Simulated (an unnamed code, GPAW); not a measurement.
## Polarisability and absorbance of two-dimensional SiSe2 (model structure)

Wanted: the polarisability per area and the absorbance of a SiSe2 (model structure) sheet. The cell was made here by substitution or stacking, whether or not such a phase is known. The cell is first relaxed with the unnamed code.

Main program and level: GPAW 26.7.0; DFT, PBE, plane-wave PAW (GPAW data sets), scalar-relativistic, RPA, optical limit.

### 1. Starting point

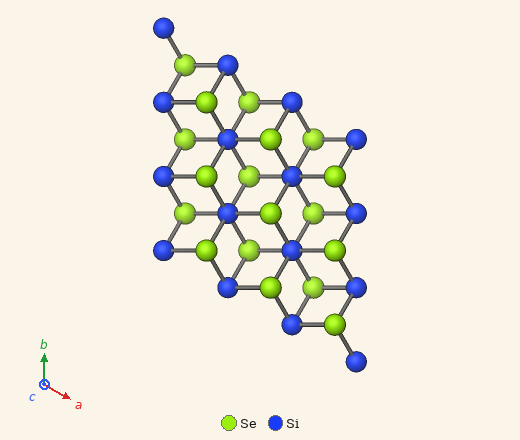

The starting structure, seen from above (selenium green, silicon blue). 3×3×1 cells are drawn. Some periodic images of atoms are drawn too.

The cell holds 3 atoms: 2 Se and 1 Si. Its edges and angles: a = 3.558 Å, b = 3.558 Å, c = 29.505 Å, α = 90.0°, β = 90.0°, γ = 120.0°. All Sn replaced by Si in a single layer of SnSe2. Vacuum lies along c. The height across the vacuum is the one that the program set for its solve, not the one typed.

### 2. Relaxation

Spectra hang on bond lengths, so the cell is first brought to its minimum.

This step: DFT, PBE, plane-wave PAW, default files, scalar-relativistic, relaxation (unnamed code).

The input, input.yaml:

```yaml
crystal:
  lattice:
    - [3.5576036888, 2.9e-09, 0.0]
    - [-1.7788018469, 3.0809751696, 0.0]
    - [0.0, 0.0, 19.055728]
  atoms:
    - { symbol: Se, position: [0.3333333333, 0.6666666667, 0.42515242] }
    - { symbol: Se, position: [0.6666666667, 0.3333333333, 0.57484758] }
    - { symbol: Si, position: [0.0, 0.0, 0.5] }
  periodic: [true, true, false]
kpoints:
  mp_grid: { grid: [7, 7, 1] }
scf:
  occupations: { method: fermi_dirac, width: 0.05 }
hamiltonian:
  xc: pbe
output:
  forces: true
  stress: true
relax:
  f_tol: 0.02
  max_steps: 50
  cell: {}
```

Started as:

```
$ dft run input.yaml --threads 1 --pin off --max-ram 4096MiB --backend cpu --events-out ev --progress --plain --runs-dir out
```

Numbers of over 12 decimals in the logs are rounded to 6 here.

Log:

```text
Warning: crystal.periodic: the lattice vector that does not repeat stood 0.000° off the slab's normal, 19.056 Å along it as the deck builds it. The run solves the slab on a vector along the normal, 29.505 Å long, with every atom where it was (on the deck's vector they left 16.20 Å outside them, and the widest stretch free of ions among them is 1.43 Å). A fractional position that the run reports is one of the run's ce [...]
crystal.periodic: the lattice vector that does not repeat stood 0.000° off the slab's normal, 19.056 Å along it as the deck builds it. The run solves the slab on a vector along the normal, 29.505 Å long, with every atom where it was (on the deck's vector they left 16.20 Å outside them, and the widest stretch free of ions among them is 1.43 Å). A fractional position that the run reports is one of the run's cell, which [...]
Engine: dft, aarch64-unknown-linux-gnu
Pseudopotentials: kind: paw
Pseudopotential: Se, paw, valence charge 16, recommended cutoff 420 eV (normal), Se.paw
Pseudopotential: Si, paw, valence charge 4, recommended cutoff 420 eV (normal), Si.paw
Functional definition: PBE
  parameter kappa = 0.804
  parameter beta = 0.066725
  exchange = pbe_x(kappa = kappa, mu = beta*pi^2/3)
  correlation = pbe_c(beta = beta)
Crystal: 3 atoms, lattice volume = 323.402 Å³
Basis set: ecut = 420 eV, 6273 PW (Γ), exchange–correlation on 48×48×400 points (8 copies of the dense FFT grid, shifted against one another)
Bands: 22, of which v1, the nominal top of the filled ones, is band 18 counted from 1 (17 counted from 0)
Symmetry: 12 space group operations
Space group: P-3m1 (ITA 164), of the structure as read, at distance tolerance 6.9e-5 Å
k-points: 8 of 49
Non-local potential: Se, projectors of the file, l = 0: 2, l = 1: 2, l = 2: 3, l = 3: 1
Non-local potential: Si, projectors of the file, l = 0: 2, l = 1: 2, l = 2: 2
PAW form: soft (Blöchl's): semilocal exchange-correlation on the pseudo side does not see the compensation charge
PAW one-centre angular grid: Se, 590 points (default); XC on 64 Gauss nodes
PAW one-centre angular grid: Si, 110 points (default); XC on 64 Gauss nodes
Initial density: superposition of atomic densities (neutral atoms: chi_scale 0, normalization atom), corrected by the library's trained network
Initial wavefunctions: pseudopotential atomic-orbital guess
Functional: x = pbe(κ = 0.804, μ = 0.219515), c = pbe(β = 0.066725)
SCF iter   1: F=—  HF=-11574.943959 eV  |F-HF|=—  |Δ(HF+E_count)|=         —  Δρ=8.87e-4  dr2=5.23e-3  ethr=1.77e-3  ⟨swp⟩=12.1  Hψ=1224  notcnv=0
preconditioner: auto → none  [insulator: Δε(μ)=0.674 eV  Ē_g=9.862 eV  σ=0.050 eV  W_gap=1.00  n_scr=16 (ndim 8)  ℏωp=8.3 eV  f_vac=0.773  D(μ)=0.01/eV (n_scr^D=0)  ε∞_Penn≈1.7]
SCF iter   2: F=—  HF=-11574.941861 eV  |F-HF|=—  |Δ(HF+E_count)|=   2.10e-3  Δρ=5.63e-4  dr2=2.67e-3  ethr=1.45e-5  ⟨swp⟩=3.9  Hψ=422  notcnv=0
SCF iter   3: F=—  HF=-11574.941703 eV  |F-HF|=—  |Δ(HF+E_count)|=   1.58e-4  Δρ=2.95e-4  dr2=3.25e-4  ethr=7.41e-6  ⟨swp⟩=2.8  Hψ=278  notcnv=0
SCF iter   4: F=—  HF=-11574.942100 eV  |F-HF|=—  |Δ(HF+E_count)|=   3.98e-4  Δρ=1.14e-4  dr2=3.12e-5  ethr=9.04e-7  ⟨swp⟩=3.0  Hψ=284  notcnv=0
SCF iter   5: F=—  HF=-11574.942139 eV  |F-HF|=—  |Δ(HF+E_count)|=   3.84e-5  Δρ=3.13e-5  dr2=1.95e-6  ethr=8.66e-8  ⟨swp⟩=3.4  Hψ=288  notcnv=0
SCF iter   6: F=—  HF=-11574.942145 eV  |F-HF|=—  |Δ(HF+E_count)|=   5.80e-6  Δρ=4.51e-6  dr2=1.22e-7  ethr=5.41e-9  ⟨swp⟩=3.1  Hψ=318  notcnv=0
SCF iter   7: F=-11574.942145 eV  HF=-11574.942145 eV  |F-HF|=2.25e-9  |Δ(HF+E_count)|=   3.60e-8  Δρ=1.53e-6  dr2=1.10e-8  ethr=2.78e-10  ⟨swp⟩=6.4  Hψ=761  notcnv=0
SCF 1 converged in 7 iterations: F = -11574.942145 eV  dr2 = 1.10e-8
  greatest PAW one-centre occupation: 1.000 electrons in one spin orbital (limit 2), on the Se atom at site 1 (counted from 0), in its partial waves of l = 2
relax step   1: F+E_penalty+E_count = -11574.94214466 eV  Δ(F+E_penalty+E_count) = +0.000e0 eV  max|allowed force component| = 1.087e-2 eV/Å  Δτ_max = 0.0000 Å  P = -1.468 N/m  Ω = 323.402 Å³  fix = [c, alpha, beta]  reactions: c +0.000 N/m  (7 SCF iters, dr2 threshold 1.00e-7 eV, accepted)
Crystal: 3 atoms, lattice volume = 313.862 Å³
Basis set: ecut = 420 eV, 6141 PW (Γ), exchange–correlation on 48×48×400 points (8 copies of the dense FFT grid, shifted against one another)
Initial density: handed on by an earlier stage of this run
Initial wavefunctions: those handed on with the density
iter 1 solved again at ethr=1.24e-5 eV; its pass at ethr=3.10e-3 eV (dr2=4.46e-3 eV) is discarded
SCF iter   1: F=—  HF=-11574.951897 eV  |F-HF|=—  |Δ(HF+E_count)|=         —  Δρ=9.77e-4  dr2=5.04e-3  ethr=1.24e-5  ⟨swp⟩=3.0  Hψ=1298  notcnv=0
preconditioner: auto → none  [insulator: Δε(μ)=0.556 eV  Ē_g=9.932 eV  σ=0.050 eV  W_gap=0.99  n_scr=16 (ndim 8)  ℏωp=8.4 eV  f_vac=0.769  D(μ)=0.04/eV (n_scr^D=0)  ε∞_Penn≈1.7]
SCF iter   2: F=—  HF=-11574.950551 eV  |F-HF|=—  |Δ(HF+E_count)|=   1.35e-3  Δρ=5.09e-4  dr2=1.78e-3  ethr=1.24e-5  ⟨swp⟩=3.0  Hψ=305  notcnv=0
SCF iter   3: F=—  HF=-11574.950308 eV  |F-HF|=—  |Δ(HF+E_count)|=   2.43e-4  Δρ=2.54e-4  dr2=6.59e-4  ethr=4.94e-6  ⟨swp⟩=3.0  Hψ=283  notcnv=0
SCF iter   4: F=—  HF=-11574.950161 eV  |F-HF|=—  |Δ(HF+E_count)|=   1.46e-4  Δρ=7.70e-5  dr2=1.03e-5  ethr=1.83e-6  ⟨swp⟩=3.0  Hψ=260  notcnv=0
SCF iter   5: F=—  HF=-11574.950149 eV  |F-HF|=—  |Δ(HF+E_count)|=   1.23e-5  Δρ=2.37e-5  dr2=2.03e-6  ethr=2.87e-8  ⟨swp⟩=3.2  Hψ=306  notcnv=0
SCF iter   6: F=-11574.950149 eV  HF=-11574.950149 eV  |F-HF|=1.18e-8  |Δ(HF+E_count)|=   5.73e-8  Δρ=2.83e-6  dr2=1.07e-8  ethr=8.33e-10  ⟨swp⟩=4.9  Hψ=968  notcnv=0
SCF 2 converged in 6 iterations: F = -11574.950149 eV  dr2 = 1.07e-8
relax step   2: F+E_penalty+E_count = -11574.95014917 eV  Δ(F+E_penalty+E_count) = -8.005e-3 eV  max|allowed force component| = 2.705e-1 eV/Å  Δτ_max = 0.0311 Å  P = -0.113 N/m  Ω = 313.862 Å³  energy of the carried Pulay correction = +1.458e-4 eV  fix = [c, alpha, beta]  reactions: c -0.000 N/m  (6 SCF iters, dr2 threshold 3.00e-7 eV, accepted)
Crystal: 3 atoms, lattice volume = 308.798 Å³
Basis set: ecut = 420 eV, 6009 PW (Γ), exchange–correlation on 48×48×400 points (8 copies of the dense FFT grid, shifted against one another)
iter 1 solved again at ethr=2.39e-5 eV; its pass at ethr=3.10e-3 eV (dr2=8.60e-3 eV) is discarded
SCF iter   1: F=—  HF=-11574.927783 eV  |F-HF|=—  |Δ(HF+E_count)|=         —  Δρ=1.72e-3  dr2=1.01e-2  ethr=2.39e-5  ⟨swp⟩=3.4  Hψ=1294  notcnv=0
preconditioner: auto → none  [insulator: Δε(μ)=0.672 eV  Ē_g=10.214 eV  σ=0.050 eV  W_gap=1.00  n_scr=16 (ndim 8)  ℏωp=8.5 eV  f_vac=0.773  D(μ)=0.01/eV (n_scr^D=0)  ε∞_Penn≈1.7]
SCF iter   2: F=—  HF=-11574.925846 eV  |F-HF|=—  |Δ(HF+E_count)|=   1.94e-3  Δρ=7.28e-4  dr2=3.19e-3  ethr=2.39e-5  ⟨swp⟩=2.2  Hψ=263  notcnv=0
SCF iter   3: F=—  HF=-11574.925468 eV  |F-HF|=—  |Δ(HF+E_count)|=   3.78e-4  Δρ=4.50e-4  dr2=1.28e-3  ethr=8.86e-6  ⟨swp⟩=3.5  Hψ=313  notcnv=0
SCF iter   4: F=—  HF=-11574.925254 eV  |F-HF|=—  |Δ(HF+E_count)|=   2.15e-4  Δρ=1.07e-4  dr2=1.91e-5  ethr=3.56e-6  ⟨swp⟩=2.2  Hψ=244  notcnv=0
SCF iter   5: F=—  HF=-11574.925200 eV  |F-HF|=—  |Δ(HF+E_count)|=   5.41e-5  Δρ=1.63e-5  dr2=2.03e-6  ethr=5.30e-8  ⟨swp⟩=4.2  Hψ=403  notcnv=0
SCF iter   6: F=-11574.925199 eV  HF=-11574.925199 eV  |F-HF|=1.21e-9  |Δ(HF+E_count)|=   3.56e-7  Δρ=2.79e-6  dr2=2.07e-8  ethr=8.33e-10  ⟨swp⟩=7.8  Hψ=782  notcnv=0
SCF 3 converged in 6 iterations: F = -11574.925199 eV  dr2 = 2.07e-8
relax step   3: F+E_penalty+E_count = -11574.92519927 eV  Δ(F+E_penalty+E_count) = +2.495e-2 eV  max|allowed force component| = 5.774e-1 eV/Å  Δτ_max = 0.0566 Å  P = +1.844 N/m  Ω = 308.798 Å³  energy of the carried Pulay correction = +2.249e-4 eV  fix = [c, alpha, beta]  (6 SCF iters, dr2 threshold 3.00e-7 eV, rejected (line search))
[...]
relax step   4: F+E_penalty+E_count = -11574.95593473 eV  Δ(F+E_penalty+E_count) = -5.786e-3 eV  max|allowed force component| = 7.625e-3 eV/Å  Δτ_max = 0.0217 Å  P = -0.064 N/m  Ω = 315.064 Å³  energy of the carried Pulay correction = +1.272e-4 eV  fix = [c, alpha, beta]  reactions: c -0.000 N/m  (9 SCF iters, accepted)
[...]
relax step   5: F+E_penalty+E_count = -11574.95596227 eV  Δ(F+E_penalty+E_count) = -2.754e-5 eV  max|allowed force component| = 3.548e-4 eV/Å  Δτ_max = 0.0003 Å  P = +0.000 N/m  Ω = 314.756 Å³  energy of the carried Pulay correction = +1.319e-4 eV  fix = [c, alpha, beta]  reactions: c +0.000 N/m  (5 SCF iters, dr2 threshold 6.28e-9 eV, accepted)
Initial wavefunctions: pseudopotential atomic-orbital guess (no wavefunctions were taken with the density)
iter 1 solved again at ethr=5.18e-7 eV; its pass at ethr=3.10e-3 eV (dr2=1.86e-4 eV) is discarded
SCF iter   1: F=—  HF=-11574.955872 eV  |F-HF|=—  |Δ(HF+E_count)|=         —  Δρ=6.12e-6  dr2=2.53e-8  ethr=5.18e-7  ⟨swp⟩=5.4  Hψ=1845  notcnv=0
eigensolver tolerance schedule: the retry pair's looser diagonalisation over-reported the residual by 7367.09 of it (diagonalisation noise at an unbounded share of the residual, at the tolerance the schedule requests for it); recorded, not acted on — ethr = c·dr2/N_el stays at c = 1.0e-1
SCF iter   2: F=—  HF=-11574.955839 eV  |F-HF|=—  |Δ(HF+E_count)|=   3.24e-5  Δρ=3.47e-6  dr2=3.46e-8  ethr=7.03e-11  ⟨swp⟩=5.2  Hψ=580  notcnv=0
SCF iter   3: F=—  HF=-11574.955839 eV  |F-HF|=—  |Δ(HF+E_count)|=   1.87e-8  Δρ=2.15e-6  dr2=3.05e-8  ethr=7.03e-11  ⟨swp⟩=3.5  Hψ=315  notcnv=0
SCF iter   4: F=—  HF=-11574.955839 eV  |F-HF|=—  |Δ(HF+E_count)|=   2.90e-9  Δρ=9.07e-7  dr2=4.81e-10  ethr=7.03e-11  ⟨swp⟩=2.2  Hψ=228  notcnv=0
SCF iter   5: F=—  HF=-11574.955839 eV  |F-HF|=—  |Δ(HF+E_count)|=   1.98e-9  Δρ=8.34e-8  dr2=1.06e-11  ethr=1.00e-12  ⟨swp⟩=8.1  Hψ=1256  notcnv=0
SCF iter   6: F=-11574.955839 eV  HF=-11574.955839 eV  |F-HF|=2.91e-11  |Δ(HF+E_count)|=  2.91e-11  Δρ=2.85e-8  dr2=3.65e-12  ethr=1.00e-12  ⟨swp⟩=6.8  Hψ=823  notcnv=0
SCF 6 converged in 6 iterations: F = -11574.955839 eV  dr2 = 3.65e-12
relax step   6: F+E_penalty+E_count = -11574.95583936 eV  Δ(F+E_penalty+E_count) = +1.229e-4 eV  max|allowed force component| = 3.746e-4 eV/Å  Δτ_max = 0.0000 Å  P = -0.000 N/m  Ω = 314.756 Å³  fix = [c, alpha, beta]  reactions: c -0.000 N/m  stress off target by 4.12e-4 N/m on what of the cell is left free  SCF on the basis re-selected at this cell (its energy is not comparable with the rows above)  (6 SCF iters)
basis re-selected at this cell: Δ(F+E_penalty+E_count) = +1.229e-4 eV, ΔP = -0.001 N/m vs the last step (what re-selecting the basis moved, of the pressure what is left beyond the Pulay correction that the steps carried, after the strain that the cell walked since its last selection, with what the two solves' SCF thresholds leave and, on support functions, any second-order correction that the steps lacked; it is no m [...]
SCF converged after 6 iterations
Free energy (F): -11574.955839 eV
Harris-Foulkes:  -11574.955839 eV  (|F-HF|=2.91e-11)
Internal energy: -11574.955458 eV  (E = F + TS)
E sigma→0 (E₀):  -11574.955649 eV
Entropy (-TS):   -0.000382 eV (-0.127 meV/atom)
Fermi energy:    -5.350680 eV
--- Per-component energies (eV) ---
  E_band       = -1233.868469
  E_kinetic    = 279.883190
  E_local      = -67842.482380  (includes V_loc(G=0)·N_el)
  E_nonlocal   = -1167.929678
  E_hartree    = 33652.562700
  E_xc         = -264.391298
  E_vxc        = -244.260501  (∫ρ·V_xc dr)
  E_paw        = -4334.903783  (= ΣΔE_a)
  E_vpaw       = 435.796911  (= ΣTr[D̂ρ^β])
  E_aug_tail   = -0.001209  (compensation charges beyond the density's cutoff)
  E_ewald      = 28102.307000
  E_smearing   = -0.000382  (= −TS)
  E_closure    = -0.000000  (closes the sum)
  Σ components = -11574.955839   (vs F -11574.955839, Δ=0.00e0)
--- Forces (eV/Å), atoms counted from 1 ---
  atom   1  Se     0.00000000     0.00000000    -0.00037461
  atom   2  Se    -0.00000000    -0.00000000     0.00037461
  atom   3  Si    -0.00000000    -0.00000000     0.00000000
  max |Σ_I F_I| component: 4.63e-18 eV/Å
--- 2D stress c σ (N/m, compression-positive) ---
       -0.000412       0.000000      -0.000000
        0.000000      -0.000412       0.000000
       -0.000000       0.000000      -0.000000
  P = ½ c Tr σ = -0.0004 N/m
--- Relaxed structure (5 steps of the walk, 4 accepted, 1 SCFs on fresh bases) ---
  F+E_penalty+E_count = -11574.95583936 eV   max|allowed force component| = 3.746e-4 eV/Å   (the final SCF, on the basis selected at the relaxed cell)
  cell:  # Å, volume = 314.7560 Å³
    - [3.509726, 2.8544366856138817e-9, 0]
    - [-1.754863, 3.039511, 0]
    - [0, 0, 29.505101]
  atoms:
    - { symbol: Se, position: [0.333333, 0.666667, 0.274273] }
    - { symbol: Se, position: [0.666667, 0.333333, 0.371573] }
    - { symbol: Si, position: [0, 0, 0.322923] }
```

Run time: 16 s. Hardware: 1 thread of Arm Neoverse V2, shared host; peak memory 0.46 GiB.

With the open boundary the program solves in a cell lengthened to 29.5 Å along the normal; volumes below are of that cell.

Step by step:

```tsv
step	energy less that of the first step (eV)	largest force component (eV/Å)	volume (Å³)
1	0.0000	0.0109	323.40
2	-0.0080	0.2705	313.86
3	0.0169	0.5774	308.80
4	-0.0138	0.0076	315.06
5	-0.0138	0.0004	314.76
6*	-0.0137	0.0004	314.76
```

Relaxation steps marked * repeat the geometry before them on a plane-wave basis chosen anew for their cell, so energy and pressure can jump there. Relaxation step 3 was tried and not accepted.

The run keeps the 12 symmetry operations that it works with, so distortions that break them were not tested.

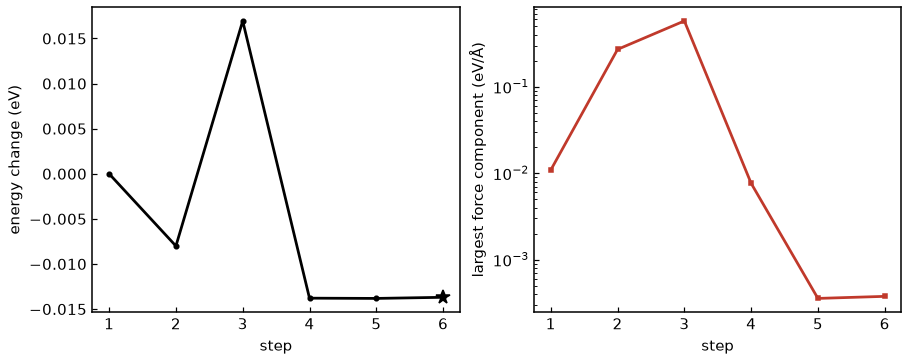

Energy and largest force along the relaxation. Stars mark steps on a basis chosen anew.

```tsv
cell as run	before	after	change
a (Å)	3.558	3.510	-1.3 %
b (Å)	3.558	3.510	-1.3 %
```

Final coordinates:

```
Se Si
1.0
     3.50973    0.00000    0.00000
    -1.75486    3.03951    0.00000
     0.00000    0.00000   29.50510
Se Si
2 1
Direct
  0.33333 0.66667 0.27427
  0.66667 0.33333 0.37157
  0.00000 0.00000 0.32292
```

The relaxation ends with a largest force component of 3.8e-4 eV/Å.

[end of part 1 of 2]

[Machine, clock and banner lines and Python warnings are left out of the logs.]

[Logs are printed without paths, hosts, clocks, repeated set-up lines and the standing remarks that a program may print on its own settings, such as how far it seeks lower states.]

[Hosts, paths, dates, database ids (printed as entryN), source tags and the programs' standing remarks are cut or masked in the printed files.]
